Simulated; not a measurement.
# Ti2AlC: geometry relaxation (part 1 of 2)

System: Ti2AlC (8 atoms in the cell).
Method: DFT PBE, scalar-relativistic, plane waves, PAW, no spin polarisation.

The structure derives from a Materials Project entry. It belongs to a series of runs on one base structure; here: cell and atoms relaxed tightly for response. Figures and captions count atoms from 1; the log counts them from 0 in places.

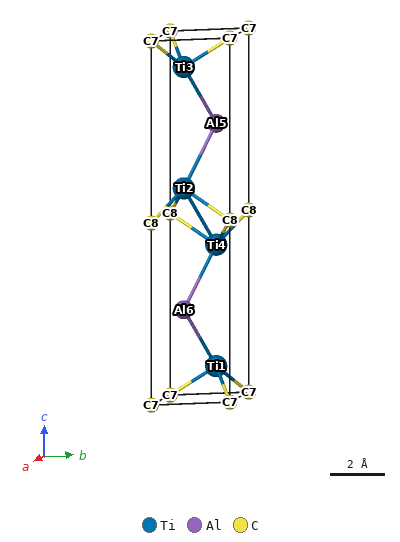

**Figure 1.** The structure as given in the input (ball-and-stick view of the cell of the calculation, seen slightly off an axis; atoms are numbered from 1 in the order of the input).

Input file
```yaml
crystal:
  lattice:
    - [3.0663315728, 0.0, 0.0]
    - [-1.5331657864, 2.6555210385, 0.0]
    - [0.0, 0.0, 13.7439761529]
  atoms:
    - { symbol: Ti, position: [0.3333333333, 0.6666666667, 0.0832482896] }
    - { symbol: Ti, position: [0.6666666667, 0.3333333333, 0.5832482896] }
    - { symbol: Ti, position: [0.6666666667, 0.3333333333, 0.9167517104] }
    - { symbol: Ti, position: [0.3333333333, 0.6666666667, 0.4167517104] }
    - { symbol: Al, position: [0.3333333333, 0.6666666667, 0.75] }
    - { symbol: Al, position: [0.6666666667, 0.3333333333, 0.25] }
    - { symbol: C, position: [0.0, 0.0, 0.0] }
    - { symbol: C, position: [0.0, 0.0, 0.5] }
basis:
  ecutwfc: 420
kpoints:
  mp_grid: { grid: [12, 12, 4] }
hamiltonian:
  xc: pbe
scf:
  occupations: { method: fermi_dirac, width: 0.15 }
output:
  forces: true
  stress: true
  eigenvalues: true
relax:
  adjacent_minimum: "off"
  f_tol: 0.001
  max_steps: 60
  cell: { stress_tol: 0.01 }
```

Hardware: 2 threads of Arm Neoverse V2, 24 GiB of memory available, shared host.

Launched with:
```bash
dft run input.yaml --threads 2 --pin off --max-ram 7168MiB --backend cpu --events-out ev --progress --plain --runs-dir out
```

Output
```
band count auto-derived: 40 (N_el = 62.0; filled up to band 31; 39 by the electrons, moments and atoms)
Engine: dft, aarch64-unknown-linux-gnu
Pseudopotentials: kind: paw
Pseudopotential: Ti, paw, valence charge 12, recommended cutoff 420 eV (normal), Ti.paw
Pseudopotential: Al, paw, valence charge 3, recommended cutoff 420 eV (normal), Al.paw
Pseudopotential: C, paw, valence charge 4, recommended cutoff 420 eV (normal), C.paw
Functional definition: PBE
  parameter kappa = 0.804
  parameter beta = 0.06672455060314922
  exchange = pbe_x(kappa = kappa, mu = beta*pi^2/3)
  correlation = pbe_c(beta = beta)
Crystal: 8 atoms, lattice volume = 111.913 Å³
Basis set: ecut = 420 eV, 2181 PW (Γ), exchange–correlation on 48×48×192 points (8 copies of the dense FFT grid, shifted against one another)
Bands: 40, of which v1, the nominal top of the filled ones, is band 31 counted from 1 (30 counted from 0)
Symmetry: 24 space group operations
Space group: P63/mmc (ITA 194), of the structure as read, at distance tolerance 4.8e-5 Å
k-points: 57 of 576
Non-local potential: Ti, projectors of the file, l = 0: 3, l = 1: 2, l = 2: 3, l = 3: 1
Non-local potential: Al, projectors of the file, l = 0: 2, l = 1: 2, l = 2: 1
Non-local potential: C, projectors of the file, l = 0: 2, l = 1: 2, l = 2: 1
PAW form: soft (Blöchl's): semilocal exchange-correlation on the pseudo side does not see the compensation charge
PAW one-centre angular grid: Ti, 590 points (default); XC on 64 Gauss nodes
PAW one-centre angular grid: Al, 110 points (default); XC on 64 Gauss nodes
PAW one-centre angular grid: C, 110 points (default); XC on 64 Gauss nodes
Initial density: superposition of atomic densities (neutral atoms: chi_scale 0, normalization atom), corrected by the library's trained network
Initial wavefunctions: pseudopotential atomic-orbital guess
Functional: x = pbe(κ = 0.804, μ = 0.2195149727645171), c = pbe(β = 0.06672455060314922)
SCF iter   1: F=—  HF=-11581.394695 eV  |F-HF|=—  |Δ(HF+E_count)|=         —  Δρ=3.52e-3  dr2=1.67e-2  ethr=1.77e-3  ⟨swp⟩=5.8  Hψ=9224  notcnv=0
preconditioner: auto → Kerker (q_TF=auto, 2.473 Å⁻¹)  [metal: Δε(μ)=0.014 eV  Ē_g=5.529 eV  σ=0.150 eV  W_gap=0.02  n_scr=28 (ndim 8)  ℏωp=19.2 eV  f_vac=0.000  D(μ)=3.16/eV (n_scr^D=8)]
SCF iter   2: F=—  HF=-11581.391591 eV  |F-HF|=—  |Δ(HF+E_count)|=   3.10e-3  Δρ=1.43e-3  dr2=3.40e-3  ethr=2.70e-5  ⟨swp⟩=1.9  Hψ=3074  notcnv=0
SCF iter   3: F=—  HF=-11581.391194 eV  |F-HF|=—  |Δ(HF+E_count)|=   3.97e-4  Δρ=4.89e-4  dr2=6.08e-4  ethr=5.49e-6  ⟨swp⟩=1.9  Hψ=2491  notcnv=0
SCF iter   4: F=—  HF=-11581.391114 eV  |F-HF|=—  |Δ(HF+E_count)|=   8.05e-5  Δρ=9.23e-5  dr2=1.58e-5  ethr=9.80e-7  ⟨swp⟩=2.0  Hψ=2780  notcnv=0
SCF iter   5: F=—  HF=-11581.391063 eV  |F-HF|=—  |Δ(HF+E_count)|=   5.08e-5  Δρ=2.25e-5  dr2=5.93e-7  ethr=2.56e-8  ⟨swp⟩=2.0  Hψ=3084  notcnv=0
SCF iter   6: F=-11581.391063 eV  HF=-11581.391063 eV  |F-HF|=4.75e-9  |Δ(HF+E_count)|=   2.38e-8  Δρ=5.52e-6  dr2=2.41e-8  ethr=1.61e-10  ⟨swp⟩=6.4  Hψ=8703  notcnv=0
SCF 1 converged in 6 iterations: F = -11581.391063 eV  dr2 = 2.41e-8
  greatest PAW one-centre occupation: 0.999 electrons in one spin orbital (limit 2), on the Ti atom at site 3 (counted from 0), in its partial waves of l = 0
relax step   1: F+E_penalty+E_count = -11581.39106289 eV  Δ(F+E_penalty+E_count) = +0.000e0 eV  max|allowed force component| = 8.987e-2 eV/Å  Δτ_max = 0.0000 Å  P = +0.219 GPa  Ω = 111.913 Å³  (6 SCF iters, dr2 threshold 1.00e-7 eV, accepted)
Crystal: 8 atoms, lattice volume = 111.732 Å³
Basis set: ecut = 420 eV, 2183 PW (Γ), exchange–correlation on 48×48×192 points (8 copies of the dense FFT grid, shifted against one another)
Initial density: handed on by an earlier stage of this run
Initial wavefunctions: those handed on with the density
iter 1 solved again at ethr=9.21e-6 eV; its pass at ethr=3.10e-3 eV (dr2=5.71e-3 eV) is discarded
SCF iter   1: F=—  HF=-11581.392385 eV  |F-HF|=—  |Δ(HF+E_count)|=         —  Δρ=9.88e-4  dr2=5.47e-3  ethr=9.21e-6  ⟨swp⟩=1.1  Hψ=8963  notcnv=0
preconditioner: auto → Kerker (q_TF=auto, 2.473 Å⁻¹)  [metal: Δε(μ)=0.015 eV  Ē_g=5.502 eV  σ=0.150 eV  W_gap=0.03  n_scr=28 (ndim 8)  ℏωp=19.2 eV  f_vac=0.000  D(μ)=3.26/eV (n_scr^D=10)]
SCF iter   2: F=—  HF=-11581.391865 eV  |F-HF|=—  |Δ(HF+E_count)|=   5.20e-4  Δρ=5.25e-4  dr2=2.05e-3  ethr=8.82e-6  ⟨swp⟩=1.1  Hψ=2283  notcnv=0
SCF iter   3: F=—  HF=-11581.391553 eV  |F-HF|=—  |Δ(HF+E_count)|=   3.12e-4  Δρ=1.09e-4  dr2=6.81e-5  ethr=3.31e-6  ⟨swp⟩=2.0  Hψ=2678  notcnv=0
SCF iter   4: F=—  HF=-11581.391497 eV  |F-HF|=—  |Δ(HF+E_count)|=   5.63e-5  Δρ=2.60e-5  dr2=7.07e-7  ethr=1.10e-7  ⟨swp⟩=2.0  Hψ=2991  notcnv=0
iter 5 did not close the SCF: its close was put off for the readings that it lacked (scf_convergence_deferred on its scf_iter line)
SCF iter   5: F=-11581.391497 eV  HF=-11581.391497 eV  |F-HF|=3.62e-8  |Δ(HF+E_count)|=   3.00e-8  Δρ=7.64e-6  dr2=5.84e-8  ethr=1.14e-9  ⟨swp⟩=2.1  Hψ=3395  notcnv=0
SCF iter   6: F=-11581.391497 eV  HF=-11581.391497 eV  |F-HF|=7.43e-9  |Δ(HF+E_count)|=   7.93e-9  Δρ=3.08e-6  dr2=1.07e-8  ethr=9.42e-11  ⟨swp⟩=3.1  Hψ=7578  notcnv=0
SCF 2 converged in 6 iterations: F = -11581.391497 eV  dr2 = 1.07e-8
relax step   2: F+E_penalty+E_count = -11581.39149699 eV  Δ(F+E_penalty+E_count) = -4.341e-4 eV  max|allowed force component| = 3.669e-2 eV/Å  Δτ_max = 0.0056 Å  P = +0.156 GPa  Ω = 111.732 Å³  energy of the carried Pulay correction = +1.319e-4 eV  (6 SCF iters, dr2 threshold 7.04e-7 eV, accepted)
Crystal: 8 atoms, lattice volume = 111.943 Å³
iter 1 solved again at ethr=7.02e-7 eV; its pass at ethr=3.10e-3 eV (dr2=4.35e-4 eV) is discarded
SCF iter   1: F=—  HF=-11581.391979 eV  |F-HF|=—  |Δ(HF+E_count)|=         —  Δρ=3.19e-4  dr2=4.33e-4  ethr=7.02e-7  ⟨swp⟩=2.0  Hψ=10535  notcnv=0
preconditioner: auto → Kerker (q_TF=auto, 2.472 Å⁻¹)  [metal: Δε(μ)=0.014 eV  Ē_g=5.497 eV  σ=0.150 eV  W_gap=0.02  n_scr=28 (ndim 8)  ℏωp=19.2 eV  f_vac=0.000  D(μ)=3.25/eV (n_scr^D=10)]
SCF iter   2: F=—  HF=-11581.391934 eV  |F-HF|=—  |Δ(HF+E_count)|=   4.47e-5  Δρ=1.53e-4  dr2=1.48e-4  ethr=6.98e-7  ⟨swp⟩=1.5  Hψ=2360  notcnv=0
SCF iter   3: F=—  HF=-11581.391866 eV  |F-HF|=—  |Δ(HF+E_count)|=   6.76e-5  Δρ=7.40e-5  dr2=1.92e-5  ethr=2.38e-7  ⟨swp⟩=2.1  Hψ=2686  notcnv=0
SCF iter   4: F=—  HF=-11581.391863 eV  |F-HF|=—  |Δ(HF+E_count)|=   3.69e-6  Δρ=1.91e-5  dr2=8.56e-7  ethr=3.10e-8  ⟨swp⟩=2.1  Hψ=2956  notcnv=0
iter 5 did not close the SCF: its close was put off for the readings that it lacked (scf_convergence_deferred on its scf_iter line)
SCF iter   5: F=-11581.391862 eV  HF=-11581.391862 eV  |F-HF|=6.07e-9  |Δ(HF+E_count)|=   2.11e-7  Δρ=5.79e-6  dr2=2.43e-8  ethr=1.38e-9  ⟨swp⟩=2.0  Hψ=3114  notcnv=0
SCF iter   6: F=-11581.391862 eV  HF=-11581.391862 eV  |F-HF|=4.55e-10  |Δ(HF+E_count)|=   1.04e-9  Δρ=1.18e-6  dr2=1.34e-9  ethr=3.93e-11  ⟨swp⟩=1.8  Hψ=6880  notcnv=0
SCF 3 converged in 6 iterations: F = -11581.391862 eV  dr2 = 1.34e-9
relax step   3: F+E_penalty+E_count = -11581.39186232 eV  Δ(F+E_penalty+E_count) = -3.653e-4 eV  max|allowed force component| = 4.002e-3 eV/Å  Δτ_max = 0.0018 Å  P = -0.040 GPa  Ω = 111.943 Å³  energy of the carried Pulay correction = -2.133e-5 eV  (6 SCF iters, dr2 threshold 2.97e-7 eV, accepted)
Crystal: 8 atoms, lattice volume = 111.920 Å³
iter 1 solved again at ethr=1.27e-8 eV; its pass at ethr=3.10e-3 eV (dr2=7.86e-6 eV) is discarded
SCF iter   1: F=—  HF=-11581.391930 eV  |F-HF|=—  |Δ(HF+E_count)|=         —  Δρ=5.30e-5  dr2=7.68e-6  ethr=1.27e-8  ⟨swp⟩=2.3  Hψ=10293  notcnv=0
preconditioner: auto → Kerker (q_TF=auto, 2.473 Å⁻¹)  [metal: Δε(μ)=0.014 eV  Ē_g=5.500 eV  σ=0.150 eV  W_gap=0.02  n_scr=28 (ndim 8)  ℏωp=19.2 eV  f_vac=0.000  D(μ)=3.24/eV (n_scr^D=10)]
SCF iter   2: F=—  HF=-11581.391887 eV  |F-HF|=—  |Δ(HF+E_count)|=   4.33e-5  Δρ=1.93e-5  dr2=1.98e-6  ethr=1.24e-8  ⟨swp⟩=2.0  Hψ=2703  notcnv=0
SCF iter   3: F=—  HF=-11581.391884 eV  |F-HF|=—  |Δ(HF+E_count)|=   2.99e-6  Δρ=5.66e-6  dr2=2.53e-7  ethr=3.19e-9  ⟨swp⟩=2.1  Hψ=2710  notcnv=0
SCF iter   4: F=—  HF=-11581.391884 eV  |F-HF|=—  |Δ(HF+E_count)|=   4.50e-8  Δρ=2.13e-6  dr2=2.51e-8  ethr=4.08e-10  ⟨swp⟩=2.0  Hψ=2793  notcnv=0
iter 5 did not close the SCF: its close was put off for the readings that it lacked (scf_convergence_deferred on its scf_iter line)
SCF iter   5: F=-11581.391884 eV  HF=-11581.391884 eV  |F-HF|=1.64e-10  |Δ(HF+E_count)|=   4.86e-9  Δρ=6.49e-7  dr2=3.88e-10  ethr=4.04e-11  ⟨swp⟩=2.0  Hψ=2862  notcnv=0
SCF iter   6: F=-11581.391884 eV  HF=-11581.391884 eV  |F-HF|=1.82e-12  |Δ(HF+E_count)|=  8.00e-11  Δρ=1.02e-7  dr2=1.03e-11  ethr=1.00e-12  ⟨swp⟩=2.0  Hψ=6839  notcnv=0
SCF 4 converged in 6 iterations: F = -11581.391884 eV  dr2 = 1.03e-11
relax step   4: F+E_penalty+E_count = -11581.39188381 eV  Δ(F+E_penalty+E_count) = -2.149e-5 eV  max|allowed force component| = 3.982e-5 eV/Å  Δτ_max = 0.0001 Å  P = -0.001 GPa  Ω = 111.920 Å³  energy of the carried Pulay correction = -4.635e-6 eV  (6 SCF iters, dr2 threshold 5.81e-9 eV, accepted)
Initial wavefunctions: pseudopotential atomic-orbital guess (no wavefunctions were taken with the density)
iter 1 solved again at ethr=3.12e-8 eV; its pass at ethr=3.10e-3 eV (dr2=1.94e-5 eV) is discarded
SCF iter   1: F=—  HF=-11581.391933 eV  |F-HF|=—  |Δ(HF+E_count)|=         —  Δρ=3.64e-5  dr2=3.90e-8  ethr=3.12e-8  ⟨swp⟩=3.3  Hψ=14474  notcnv=0
preconditioner: auto → Kerker (q_TF=auto, 2.473 Å⁻¹)  [metal: Δε(μ)=0.014 eV  Ē_g=5.499 eV  σ=0.150 eV  W_gap=0.02  n_scr=28 (ndim 8)  ℏωp=19.2 eV  f_vac=0.000  D(μ)=3.24/eV (n_scr^D=10)]
SCF iter   2: F=—  HF=-11581.391891 eV  |F-HF|=—  |Δ(HF+E_count)|=   4.15e-5  Δρ=1.85e-5  dr2=9.27e-9  ethr=6.29e-11  ⟨swp⟩=2.3  Hψ=4244  notcnv=0
SCF iter   3: F=—  HF=-11581.391892 eV  |F-HF|=—  |Δ(HF+E_count)|=   9.59e-7  Δρ=4.44e-6  dr2=6.25e-10  ethr=1.49e-11  ⟨swp⟩=1.4  Hψ=2448  notcnv=0
SCF iter   4: F=—  HF=-11581.391892 eV  |F-HF|=—  |Δ(HF+E_count)|=   5.85e-8  Δρ=2.12e-7  dr2=3.85e-11  ethr=1.01e-12  ⟨swp⟩=2.3  Hψ=3337  notcnv=0
iter 5 did not close the SCF: its close was put off for the readings that it lacked (scf_convergence_deferred on its scf_iter line)
SCF iter   5: F=-11581.391892 eV  HF=-11581.391892 eV  |F-HF|=1.82e-12  |Δ(HF+E_count)|=  3.46e-11  Δρ=3.69e-8  dr2=2.36e-12  ethr=1.00e-12  ⟨swp⟩=1.0  Hψ=2280  notcnv=0
iter 6 did not close the SCF: its close was put off for the readings that it lacked (scf_convergence_deferred on its scf_iter line)
SCF iter   6: F=-11581.391892 eV  HF=-11581.391892 eV  |F-HF|=1.82e-12  |Δ(HF+E_count)|=    0.00e0  Δρ=1.74e-8  dr2=5.81e-13  ethr=1.00e-12  ⟨swp⟩=1.0  Hψ=2280  notcnv=0
iter 7 did not close the SCF: its close was put off for the readings that it lacked (scf_convergence_deferred on its scf_iter line)
SCF iter   7: F=-11581.391892 eV  HF=-11581.391892 eV  |F-HF|=0.00e0  |Δ(HF+E_count)|=  3.64e-12  Δρ=7.21e-9  dr2=9.86e-14  ethr=1.00e-12  ⟨swp⟩=1.0  Hψ=2280  notcnv=0
iter 8 did not close the SCF: its close was put off for the readings that it lacked (scf_convergence_deferred on its scf_iter line)
SCF iter   8: F=-11581.391892 eV  HF=-11581.391892 eV  |F-HF|=3.64e-12  |Δ(HF+E_count)|=  3.64e-12  Δρ=2.83e-9  dr2=1.08e-14  ethr=1.00e-12  ⟨swp⟩=1.0  Hψ=2280  notcnv=0
SCF iter   9: F=-11581.391892 eV  HF=-11581.391892 eV  |F-HF|=5.46e-12  |Δ(HF+E_count)|=  3.64e-12  Δρ=1.05e-9  dr2=1.69e-15  ethr=1.00e-12  ⟨swp⟩=2.1  Hψ=5598  notcnv=0
the search or the solves at the SCF's close seem to have found levels that the self-consistency loop had missed (the run counts 1). By its estimate they hold 3.51e-11 electrons. The energies and the density leave them out; if the run goes on with those levels, later outputs use occupations computed again with them
SCF 5 converged in 9 iterations: F = -11581.391892 eV  dr2 = 1.69e-15
  greatest PAW one-centre occupation: 0.999 electrons in one spin orbital (limit 2), on the Ti atom at site 2 (counted from 0), in its partial waves of l = 0
relax step   5: F+E_penalty+E_count = -11581.39189237 eV  Δ(F+E_penalty+E_count) = -8.558e-6 eV  max|allowed force component| = 3.351e-5 eV/Å  Δτ_max = 0.0000 Å  P = -0.001 GPa  Ω = 111.920 Å³  stress off target by 1.87e-3 GPa  SCF on the basis re-selected at this cell (its energy is not comparable with the rows above)  (9 SCF iters)
```

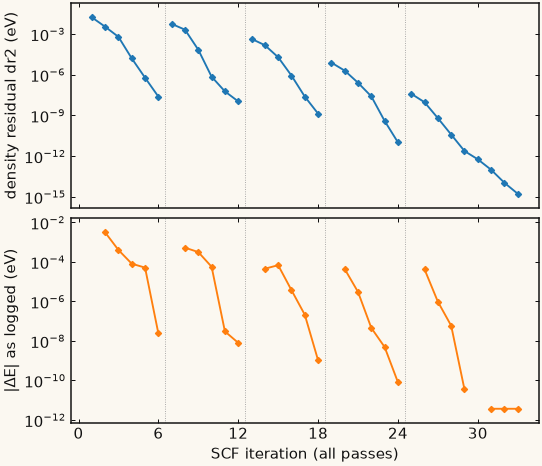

**Figure 2.** Convergence of the self-consistent field: density residual dr2 and size of the energy change against the SCF iteration. The dotted lines part the SCF passes of the relaxation: geometry steps, rejected trials and re-solves on a re-selected basis. The 5 passes take 6 to 9 iterations each, 33 in all.
